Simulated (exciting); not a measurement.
# AlN: the N K edge from the Bethe–Salpeter equation

Aim: the N K absorption edge of AlN with the electron–hole interaction treated explicitly, and what each term of the kernel does.

Method: X-ray absorption, core-level Bethe-Salpeter equation, exchange and statically screened direct term, Tamm-Dancoff, all-electron LAPW+lo PBE, in exciting sodium.

## Step 1: Starting point

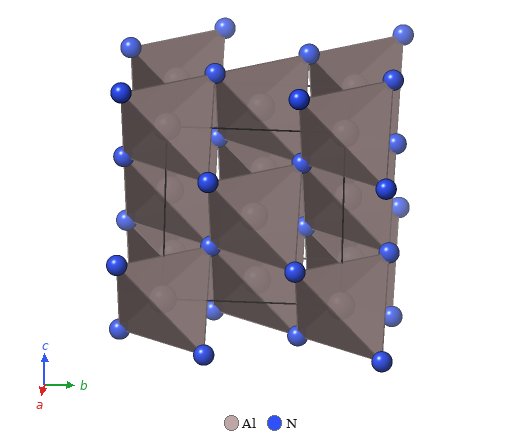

The starting structure, seen slightly off an axis (aluminium light grey, nitrogen blue). This picture shows the conventional cell, with its axes. Some periodic images of atoms are drawn too.

Coordinates:

```xyz
2
Lattice="0.0000 2.1840 2.1840 2.1840 0.0000 2.1840 2.1840 2.1840 0.0000" Properties=species:S:1:pos:R:3 pbc="T T T"
Al    0.0000    0.0000    0.0000
N     1.0920    1.0920    1.0920
```

Differences between curves are given as r.m.s. difference over r.m.s. height.

## Step 2: The self-consistent potential

The species files are the program's own, with muffin-tin radii set in the input.

Contents of input.xml:

```
<input>
  <title>AlN</title>
  <structure speciespath="." autormt="false" epslat="1.0e-5">
    <crystal>
      <basevect>0.0000000000 4.1271496848 4.1271496848</basevect>
      <basevect>4.1271496848 0.0000000000 4.1271496848</basevect>
      <basevect>4.1271496848 4.1271496848 0.0000000000</basevect>
    </crystal>
    <species speciesfile="Al.xml" rmt="2.010">
      <atom coord="0.0000000000 0.0000000000 0.0000000000"/>
    </species>
    <species speciesfile="N.xml" rmt="1.457">
      <atom coord="0.2500000000 0.2500000000 0.2500000000"/>
    </species>
  </structure>
  <groundstate do="fromscratch" xctype="GGA_PBE" ngridk="6 6 6" rgkmax="7" gmaxvr="14" nempty="8" swidth="0.001" maxscl="100" epsengy="1e-5"/>
</input>
```

The run is started by

```console
OMP_NUM_THREADS=1 mpirun -n 2 exciting
```

What it wrote:

```text
EXCITING SODIUM started
********************************************************************************
* Ground-state run starting from atomic densities                              *
********************************************************************************
+ Starting initialization                                                      +
 Lattice vectors (cartesian) :
      0.0000000000      4.1271496848      4.1271496848
      4.1271496848      0.0000000000      4.1271496848
      4.1271496848      4.1271496848      0.0000000000
 Reciprocal lattice vectors (cartesian) :
     -0.7612015298      0.7612015298      0.7612015298
      0.7612015298     -0.7612015298      0.7612015298
      0.7612015298      0.7612015298     -0.7612015298
 Unit cell volume                           :     140.5984900258
 Brillouin zone volume                      :       1.7642452163
 Species :    1 (Al)
     parameters loaded from                 :    Al.xml
     name                                   :    aluminium
     nuclear charge                         :     -13.00000000
     electronic charge                      :      13.00000000
     atomic mass                            :   49184.33493000
     muffin-tin radius                      :       2.01000000
     # of radial points in muffin-tin       :     300
     atomic positions (lattice) :
       1 :   0.00000000  0.00000000  0.00000000
 Species :    2 (N)
     parameters loaded from                 :    N.xml
     name                                   :    nitrogen
     nuclear charge                         :      -7.00000000
     electronic charge                      :       7.00000000
     atomic mass                            :   25532.72506000
     muffin-tin radius                      :       1.45700000
     # of radial points in muffin-tin       :     250
     atomic positions (lattice) :
       1 :   0.25000000  0.25000000  0.25000000
 Total number of atoms per unit cell        :       2
 Spin treatment                             :    spin-unpolarised
 Number of Bravais lattice symmetries       :      48
 Number of crystal symmetries               :      24
 k-point grid                               :       6    6    6
 Total number of k-points                   :      22
 k-point set is reduced with crystal symmetries
 R^MT_min * |G+k|_max (rgkmax)              :       7.00000000
 Species with R^MT_min                      :       2 (N)
 Maximum |G+k| for APW functions            :       4.80439259
 Maximum |G| for potential and density      :      14.00000000
 G-vector grid sizes                        :      27    27    27
 Total number of G-vectors                  :    6423
 Maximum angular momentum used for
     APW functions                          :       8
     computing H and O matrix elements      :       8
     potential and density                  :       8
     inner part of muffin-tin               :       2
 Total nuclear charge                       :     -20.00000000
 Total electronic charge                    :      20.00000000
 Total core charge                          :       6.00000000
 Total valence charge                       :      14.00000000
 Number of empty states                     :       8
 Total number of valence states             :      16
 Maximum Hamiltonian size                   :     285
 Maximum number of plane-waves              :     274
 Total number of local-orbitals             :      11
 Exchange-correlation type                  :      20
     Perdew-Burke-Ernzerhof, Phys. Rev. Lett. 77, 3865 (1996)
     Generalised gradient approximation (GGA)
 Smearing scheme                            :    Gaussian
 Smearing width                             :       0.00100000
 Using multisecant Broyden potential mixing
+ Ending initialization                                                        +
********************************************************************************
* Groundstate module started                                                   *
********************************************************************************
 Output level for this task is set to normal
+ Self-consistent loop started                                                 +
 Density and potential initialised from atomic data
+ SCF iteration number :    1                                                  +
 Total energy                               :      -300.14055148
 _______________________________________________________________
 Fermi energy                               :         0.20759990
 Kinetic energy                             :       297.17128957
 Coulomb energy                             :      -571.36969839
 Exchange energy                            :       -25.20336944
 Correlation energy                         :        -0.73877322
 DOS at Fermi energy (states/Ha/cell)       :         0.00000000
 Electron charges :
     core                                   :         6.00000000
     core leakage                           :         0.00135973
     valence                                :        14.00000000
     interstitial                           :         2.85357089
     charge in muffin-tin spheres :
                  atom     1    Al          :        10.89418700
                  atom     2     N          :         6.25224212
     total charge in muffin-tins            :        17.14642911
     total charge                           :        20.00000000
 Estimated fundamental gap                  :         0.22429650
        valence-band maximum at    1      0.0000  0.0000  0.0000
     conduction-band minimum at    1      0.0000  0.0000  0.0000
[... further iterations ...]
| Convergence targets achieved. Performing final SCF iteration                 +
 Total energy                               :      -297.68534311
 _______________________________________________________________
 Fermi energy                               :         0.27426987
 Kinetic energy                             :       298.03998530
 Coulomb energy                             :      -570.09932612
 Exchange energy                            :       -24.87612876
 Correlation energy                         :        -0.74987352
 DOS at Fermi energy (states/Ha/cell)       :         0.00000000
 Electron charges :
     core                                   :         6.00000000
     core leakage                           :         0.00131238
     valence                                :        14.00000000
     interstitial                           :         3.27191730
     charge in muffin-tin spheres :
                  atom     1    Al          :        11.12600884
                  atom     2     N          :         5.60207386
     total charge in muffin-tins            :        16.72808270
     total charge                           :        20.00000000
 Estimated fundamental gap                  :         0.12224299
        valence-band maximum at    1      0.0000  0.0000  0.0000
     conduction-band minimum at   16      0.5000  0.5000  0.0000
+ Self-consistent loop stopped                                                 +
 STATE.OUT is written
********************************************************************************
* Groundstate module stopped                                                   *
********************************************************************************
 Total time spent (seconds)                 :        13.64
| EXCITING SODIUM stopped                                                      =
```

It took 15 s on 2 MPI ranks of Arm Neoverse V2, shared host.

The mesh shows a gap of 3.33 eV. Core levels (Dirac, from the valence top):

```
atom  level  energy (eV)
  Al  1s1/2      -1503.1
  Al  2s1/2       -100.4
   N  1s1/2       -373.5
```

## Step 3: A richer basis for the empty states

Each species file gets more local orbitals, built from u and its energy derivative at 0.15 Ha and u at 0.9 Ha.

input.xml is that of step 2.

Contents of SPECIES.xml, added lines:

```
<lo l="L">  <!-- L = 0, 1, 2 -->
  <wf matchingOrder="0" trialEnergy="0.1500" searchE="false"/>
  <wf matchingOrder="1" trialEnergy="0.1500" searchE="false"/>
  <wf matchingOrder="0" trialEnergy="0.9000" searchE="false"/>
</lo>
```

The run is started by

```console
OMP_NUM_THREADS=1 mpirun -n 2 exciting
```

What it wrote:

```text
EXCITING SODIUM started
********************************************************************************
* Ground-state run starting from atomic densities                              *
********************************************************************************
+ Starting initialization                                                      +
[... lattice and species ...]
 Spin treatment                             :    spin-unpolarised
 Number of Bravais lattice symmetries       :      48
[...]
valence-band maximum at    1      0.0000  0.0000  0.0000
     conduction-band minimum at   16      0.5000  0.5000  0.0000
+ Self-consistent loop stopped                                                 +
 STATE.OUT is written
********************************************************************************
* Groundstate module stopped                                                   *
********************************************************************************
 Total time spent (seconds)                 :        12.01
| EXCITING SODIUM stopped                                                      =
[key lines of the parts left out:]
Total energy                               :      -297.68569771
Fermi energy                               :         0.27470141
```

The job ended after 14 s (2 MPI ranks).

Against the first ground state the total energy moves by -5 meV an atom and the gap by 0.00 eV.

(Part 1 of 2 ends here.)

[Banner, clock and machine lines of the logs are left out without a mark of their own.]

[Logs are printed without paths, hosts, clocks, repeated set-up lines and the standing remarks that a program may print on its own settings, such as how far it seeks lower states.]

[Hosts, paths, dates, database ids (printed as entryN), source tags and the programs' standing remarks are cut or masked in the printed files.]
